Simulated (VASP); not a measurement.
# Mesh, vacuum, cutoff and functional for a few sheets of PtSe2, part 2 of 5

How far does the level below the vacuum of a few sheets of PtSe2 depend on the numerical settings, and how far on the functional?

VASP 6.6.1, plane waves and PAW; the level of theory is named at each step.

So far, highest filled level below the vacuum (eV): step 2 (the base run) 4.89.

**3. Another mesh, mesh points along a 3, k-mesh 3×3×1**

Level of this step: PBEsol; plane waves and PAW (Se, Pt) (VASP).

The mesh decides how well the Fermi level or the band edge is found.

The input, INCAR:

```
SYSTEM = PtSe2
PREC = Normal
ENCUT = 350
EDIFF = 1E-06
NELM = 120
ISMEAR = 0
SIGMA = 0.05
LREAL = .FALSE.
ALGO = Normal
GGA = PS
NBANDS = 28
LASPH = .TRUE.
LORBIT = 11
LWAVE = .FALSE.
LCHARG = .FALSE.
NCORE = 4
IDIPOL = 3
LDIPOL = .TRUE.
DIPOL = 0.5 0.5 0.5
LVHAR = .TRUE.
LVACPOTAV = .TRUE.
```

The input, POSCAR:

```
PtSe2
1.0
    3.7240000000      0.0000000000      0.0000000000
   -1.8620000000      3.2250786040      0.0000000000
    0.0000000000      0.0000000000     22.5930000000
Se Pt
4 2
Direct
    0.3333333330      0.6666666670      0.6680387730
    0.6666666670      0.3333333330      0.5560129240
    0.3333333330      0.6666666670      0.4439870760
    0.6666666670      0.3333333330      0.3319612270
    0.0000000000      0.0000000000      0.6120258490
    0.0000000000      0.0000000000      0.3879741510
```

The input, KPOINTS:

```
Automatic mesh
0
Gamma
3 3 1
0 0 0
```

PAW data sets: Se and Pt (PBE family, release 64).

The run is started by

```sh
$ mpirun -np 4 vasp_std
```

Output:

```text
[banner, memory and clock lines left out]
running    4 mpi-ranks, on    1 nodes
 distrk:  each k-point on    4 cores,    1 groups
 distr:  one band on    4 cores,    1 groups

 POSCAR found type information on POSCAR SePt
 POSCAR found :  2 types and       6 ions
 [... a notice as in an earlier step ...]

 LDA part: xc-table for (Slater+PW92), standard interpolation
 POSCAR, INCAR and KPOINTS ok, starting setup
 FFT: planning ... GRIDC
 FFT: planning ... GRID_SOFT
 FFT: planning ... GRID
 WAVECAR not read
 entering main loop
       N       E                     dE             d eps       ncg     rms          rms(c)
DAV:   1     0.274226329455E+03    0.27423E+03   -0.14542E+04   168   0.941E+02
DAV:   2    -0.808721514595E+01   -0.28231E+03   -0.27614E+03   236   0.212E+02
DAV:   3    -0.329347108463E+02   -0.24847E+02   -0.24473E+02   196   0.693E+01
DAV:   4    -0.335862796760E+02   -0.65157E+00   -0.64844E+00   212   0.119E+01
DAV:   5    -0.335993164306E+02   -0.13037E-01   -0.13023E-01   212   0.171E+00    0.187E+01
DAV:   6    -0.322189468187E+02    0.13804E+01   -0.10042E+01   176   0.241E+01    0.103E+01
DAV:   7    -0.319319809780E+02    0.28697E+00   -0.31465E+00   176   0.137E+01    0.445E+00
DAV:   8    -0.318097700153E+02    0.12221E+00   -0.23612E-01   188   0.388E+00    0.107E+00
DAV:   9    -0.318009846175E+02    0.87854E-02   -0.66675E-02   184   0.181E+00    0.283E-01
DAV:  10    -0.318013859773E+02   -0.40136E-03   -0.44484E-03   212   0.363E-01    0.269E-01
DAV:  11    -0.318019580801E+02   -0.57210E-03   -0.81818E-04   188   0.202E-01    0.256E-01
DAV:  12    -0.318023671039E+02   -0.40902E-03   -0.38793E-03   180   0.387E-01    0.365E-01
DAV:  13    -0.318017959805E+02    0.57112E-03   -0.46873E-04   180   0.106E-01    0.250E-01
DAV:  14    -0.318015555300E+02    0.24045E-03   -0.24134E-04   196   0.593E-02    0.153E-01
DAV:  15    -0.318014742093E+02    0.81321E-04   -0.67757E-05   208   0.316E-02    0.952E-02
DAV:  16    -0.318014362670E+02    0.37942E-04   -0.34141E-04   188   0.680E-02    0.304E-02
DAV:  17    -0.318014660030E+02   -0.29736E-04   -0.26702E-05   212   0.199E-02    0.535E-02
DAV:  18    -0.318014647656E+02    0.12374E-05   -0.22823E-05   184   0.191E-02    0.173E-02
DAV:  19    -0.318014716101E+02   -0.68444E-05   -0.10133E-05   212   0.128E-02    0.472E-03
DAV:  20    -0.318014783644E+02   -0.67543E-05   -0.84836E-07   136   0.385E-03    0.147E-03
DAV:  21    -0.318014844286E+02   -0.60642E-05   -0.50917E-07   144   0.200E-03    0.596E-04
DAV:  22    -0.318014901199E+02   -0.56913E-05   -0.14387E-07   120   0.146E-03    0.229E-03
DAV:  23    -0.318014943839E+02   -0.42640E-05   -0.72564E-08   104   0.960E-04    0.101E-03
DAV:  24    -0.318014951971E+02   -0.81318E-06   -0.19499E-07   104   0.185E-03
 [... a notice as in an earlier step ...]

   1 F= -.31801495E+02 E0= -.31801495E+02  d E =-.109966E-14
```

It took 8.6 s on 4 MPI ranks of Intel Xeon Platinum 8259CL at 2.50GHz (Skylake/Cascade Lake), shared host; peak memory 0.47 GiB.

OUTCAR, selected parts (step 3):

```text
The static configuration has the point symmetry D_3d.

 Found      3 irreducible k-points:

   k-points           NKPTS =      3   k-points in BZ     NKDIM =      3   number of bands    NBANDS=     28

   NELECT =      44.0000    total number of electrons

 E-fermi :   0.1084

 k-point     1 :       0.0000    0.0000    0.0000
  band No.  band energies     occupation
    ...
     18      -0.9723      2.00000
     19      -0.9723      2.00000
     20      -0.7465      2.00000
     21      -0.7465      2.00000
     22      -0.1594      2.00000
     23       2.0896      0.00000
     24       2.0896      0.00000
     25       2.5108      0.00000
     26       2.5108      0.00000
     27       3.9964      0.00000
    ...

 k-point     2 :       0.3333    0.0000    0.0000
  band No.  band energies     occupation
    ...
     18      -2.0036      2.00000
     19      -1.8920      2.00000
     20      -1.6906      2.00000
     21      -1.6105      2.00000
     22      -0.7865      2.00000
     23       0.7154      0.00000
     24       1.6262      0.00000
     25       1.6290      0.00000
     26       2.2534      0.00000
     27       4.3846      0.00000
    ...

  Total        0.6251456      0.6251456      1.0532639      0.0000000      0.0000000     -0.0000000
  in kB        3.6912024      3.6912024      6.2190481      0.0000000      0.0000000     -0.0000000
  external PRESSURE =       4.5338176 kB  Pullay stress =       0.0000000 kB

 POSITION                                       TOTAL-FORCE (eV/Angst)
 -----------------------------------------------------------------------------------
     -0.00000      2.15005     15.09300         0.000000      0.000000      0.147023
      1.86200      1.07503     12.56200        -0.000000      0.000000      0.015588
     -0.00000      2.15005     10.03100         0.000000      0.000000     -0.015588
      1.86200      1.07503      7.50000        -0.000000     -0.000000     -0.147023
      0.00000      0.00000     13.82750        -0.000000      0.000000      0.011835
      0.00000      0.00000      8.76550         0.000000      0.000000     -0.011835
 -----------------------------------------------------------------------------------
    total drift:                               -0.000000      0.000000      0.000000

  FREE ENERGIE OF THE ION-ELECTRON SYSTEM (eV)
  ---------------------------------------------------
  free  energy   TOTEN  =       -31.8014951971 eV

  energy  without entropy=      -31.8014951971  energy(sigma->0) =      -31.80149520

 vacuum level on the upper side and lower side of the slab         4.915         4.915

 total charge
# of ion       s       p       d       tot
------------------------------------------
    1        1.480   2.245   0.063   3.788
    2        1.484   2.236   0.069   3.790
    3        1.484   2.236   0.069   3.790
    4        1.480   2.245   0.063   3.788
    5        0.686   0.733   8.022   9.441
    6        0.686   0.733   8.022   9.441
--------------------------------------------------
tot          7.301  10.428  16.308  34.037

[... 7 parts as in an earlier step ...]

[... 3 further parts left out ...]
```

A gap read on the k-mesh alone can miss the band edges.

Numbers from this step:

```
free energy (TOTEN)                               : -31.80 eV
Fermi energy                                      : 0.1084 eV
vacuum levels                                     : 4.915, 4.915 eV
ionisation potentials of the upper and lower face : 5.074, 5.074 eV
electron affinities of the upper and lower face   : 4.208, 4.208 eV
highest filled level below the vacuum             : 5.074 eV
gap on the k-mesh                                 : 0.866 eV
least direct gap on the k-mesh                    : 1.502 eV
```

Force by atom:

```tsv
atom	x (eV/Å)	y (eV/Å)	z (eV/Å)	size
Se1	0.000	0.000	0.147	0.147
Se2	0.000	0.000	0.016	0.016
Se3	0.000	0.000	-0.016	0.016
Se4	0.000	0.000	-0.147	0.147
Pt5	0.000	0.000	0.012	0.012
Pt6	0.000	0.000	-0.012	0.012
```

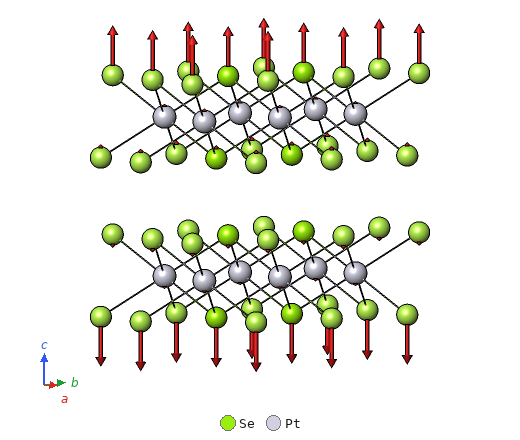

Force as arrows, the longest 0.147 eV/Å. 1×2×1 cells are drawn. Some periodic images of atoms are drawn too.

Against the base run its depth below the vacuum changes by +0.19 eV and the energy by -25.1 meV an atom.

**4. Another mesh, mesh points along a 6, k-mesh 6×6×1**

INCAR: that of step 3 with these lines changed.

```diff
@@ -15,3 +15,3 @@
 LCHARG = .FALSE.
-NCORE = 4
+KPAR = 4
 IDIPOL = 3
```

POSCAR is that of step 3.

The input, KPOINTS:

```
Automatic mesh
0
Gamma
6 6 1
0 0 0
```

The run is started by

```sh
$ mpirun -np 4 vasp_std
```

Output:

```text
[banner, memory and clock lines left out]
running    4 mpi-ranks, on    1 nodes
[...]
[... a notice as in an earlier step ...]

 LDA part: xc-table for (Slater+PW92), standard interpolation
 POSCAR, INCAR and KPOINTS ok, starting setup
[...]
entering main loop
       N       E                     dE             d eps       ncg     rms          rms(c)
DAV:   1     0.285038856802E+03    0.28504E+03   -0.14273E+04   392   0.932E+02
DAV:   2    -0.671046584631E+01   -0.29175E+03   -0.28437E+03   548   0.211E+02
DAV:   3    -0.328167168484E+02   -0.26106E+02   -0.25506E+02   472   0.709E+01
DAV:   4    -0.334580295417E+02   -0.64131E+00   -0.63821E+00   508   0.118E+01
[...]
DAV:  23    -0.316722579091E+02   -0.26064E-05   -0.34357E-08   248   0.730E-04    0.486E-04
DAV:  24    -0.316722591297E+02   -0.12206E-05   -0.30265E-08   248   0.734E-04    0.707E-04
DAV:  25    -0.316722593957E+02   -0.26603E-06   -0.86128E-09   236   0.295E-04
 [... a notice as in an earlier step ...]

   1 F= -.31672259E+02 E0= -.31672259E+02  d E =-.589806E-11
```

Elapsed: 16 s, on 4 MPI ranks; peak memory 0.76 GiB; 62 s of CPU time.

Parts of OUTCAR (step 4):

```text
  Total        0.8455246      0.8455246      0.7401661     -0.0000000      0.0000000     -0.0000000
  in kB        4.9924410      4.9924410      4.3703465     -0.0000000      0.0000000     -0.0000000
  external PRESSURE =       4.7850762 kB  Pullay stress =       0.0000000 kB

 POSITION                                       TOTAL-FORCE (eV/Angst)
 -----------------------------------------------------------------------------------
     -0.00000      2.15005     15.09300         0.000000     -0.000000      0.332142
      1.86200      1.07503     12.56200         0.000000     -0.000000     -0.206575
     -0.00000      2.15005     10.03100        -0.000000      0.000000      0.206575
      1.86200      1.07503      7.50000        -0.000000      0.000000     -0.332142
      0.00000      0.00000     13.82750        -0.000000      0.000000     -0.216315
      0.00000      0.00000      8.76550         0.000000      0.000000      0.216315
 -----------------------------------------------------------------------------------
    total drift:                               -0.000000      0.000000      0.000000

  FREE ENERGIE OF THE ION-ELECTRON SYSTEM (eV)
  ---------------------------------------------------
  free  energy   TOTEN  =       -31.6722593957 eV

  energy  without entropy=      -31.6722593957  energy(sigma->0) =      -31.67225940

[... 1 part as in an earlier step ...]

[... 2 further parts left out ...]
[key lines of the parts left out:]
E-fermi :   0.0404
```

Against the base run its depth below the vacuum changes by +0.28 eV and the energy by -3.6 meV an atom.

**5. Another mesh, mesh points along a 12, k-mesh 12×12×1**

INCAR is that of step 4.

POSCAR is that of step 4.

The input, KPOINTS:

```
Automatic mesh
0
Gamma
12 12 1
0 0 0
```

The run is started by

```sh
$ mpirun -np 4 vasp_std
```

Output:

```text
[... set-up lines as in an earlier step ...]
 entering main loop
       N       E                     dE             d eps       ncg     rms          rms(c)
DAV:   1     0.275011281467E+03    0.27501E+03   -0.14144E+04  1064   0.928E+02
DAV:   2    -0.736575534678E+01   -0.28238E+03   -0.27382E+03  1480   0.210E+02
DAV:   3    -0.328095966771E+02   -0.25444E+02   -0.24721E+02  1288   0.693E+01
DAV:   4    -0.334479886849E+02   -0.63839E+00   -0.63457E+00  1316   0.115E+01
[...]
DAV:  22    -0.316543008467E+02   -0.24077E-05   -0.85054E-08   700   0.124E-03    0.240E-04
DAV:  23    -0.316543034486E+02   -0.26019E-05   -0.70828E-08   704   0.805E-04    0.288E-04
DAV:  24    -0.316543042929E+02   -0.84432E-06   -0.33139E-08   664   0.886E-04
 [... a notice as in an earlier step ...]

   1 F= -.31654304E+02 E0= -.31654304E+02  d E =-.106458E-06
```

Wall time 26 s (4 MPI ranks); peak memory 0.88 GiB.

Parts of OUTCAR (step 5):

```text
  Total        0.8378874      0.8378874      0.9000777     -0.0000000      0.0000000      0.0000000
  in kB        4.9473469      4.9473469      5.3145527     -0.0000000      0.0000000      0.0000000
  external PRESSURE =       5.0697488 kB  Pullay stress =       0.0000000 kB

 POSITION                                       TOTAL-FORCE (eV/Angst)
 -----------------------------------------------------------------------------------
     -0.00000      2.15005     15.09300        -0.000000     -0.000000      0.319638
      1.86200      1.07503     12.56200         0.000000      0.000000     -0.164584
     -0.00000      2.15005     10.03100         0.000000     -0.000000      0.164584
      1.86200      1.07503      7.50000         0.000000      0.000000     -0.319638
      0.00000      0.00000     13.82750        -0.000000      0.000000     -0.186799
      0.00000      0.00000      8.76550        -0.000000     -0.000000      0.186799
 -----------------------------------------------------------------------------------
    total drift:                               -0.000000      0.000000      0.000000

  FREE ENERGIE OF THE ION-ELECTRON SYSTEM (eV)
  ---------------------------------------------------
  free  energy   TOTEN  =       -31.6543042929 eV

  energy  without entropy=      -31.6543041864  energy(sigma->0) =      -31.65430424

[... 1 part as in an earlier step ...]

[... 2 further parts left out ...]
[key lines of the parts left out:]
E-fermi :   0.2152
```

Against the base run its depth below the vacuum changes by +0.04 eV and the energy by -0.6 meV an atom.

**6. The series together**

Times are for 4 MPI ranks of Intel Xeon Platinum 8259CL at 2.50GHz (Skylake/Cascade Lake), shared host. The runs compared:

```tsv
no.	mesh points along a	highest filled level below the vacuum (eV)	energy at zero smearing (eV)	time	memory (GiB)
1	3	5.074	-31.80	8.6 s	0.47
2	6	5.164	-31.67	16 s	0.76
3	12	4.924	-31.65	26 s	0.88
```

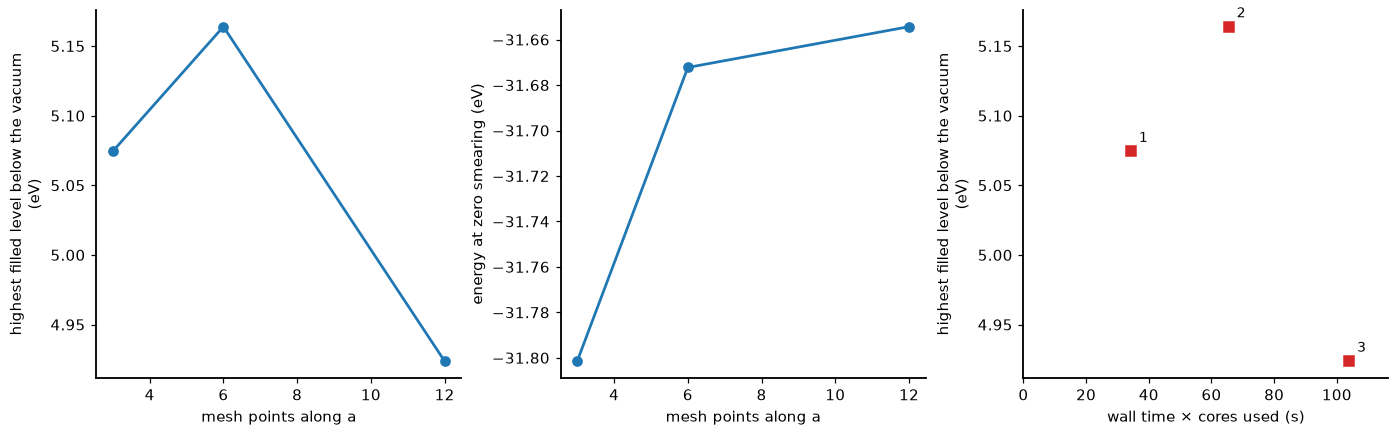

The series as plots; the last panel sets the first result against cost, with the runs numbered as in the table.

(Continued in part 3 of 5.)

[Lines on the potential files, build, host, timing and source positions are cut from VASP's logs without a mark.]

[Logs are printed without paths, hosts, clocks, repeated set-up lines and the standing remarks that a program may print on its own settings, such as how far it seeks lower states.]

[Hosts, paths, dates, database ids (printed as entryN), source tags and the programs' standing remarks are cut or masked in the printed files.]

[Runs that stopped without an error message from VASP are left out.]

[In band tables of VASP the shares of atoms and orbitals are scaled to a sum of 1 inside the atoms' spheres.]
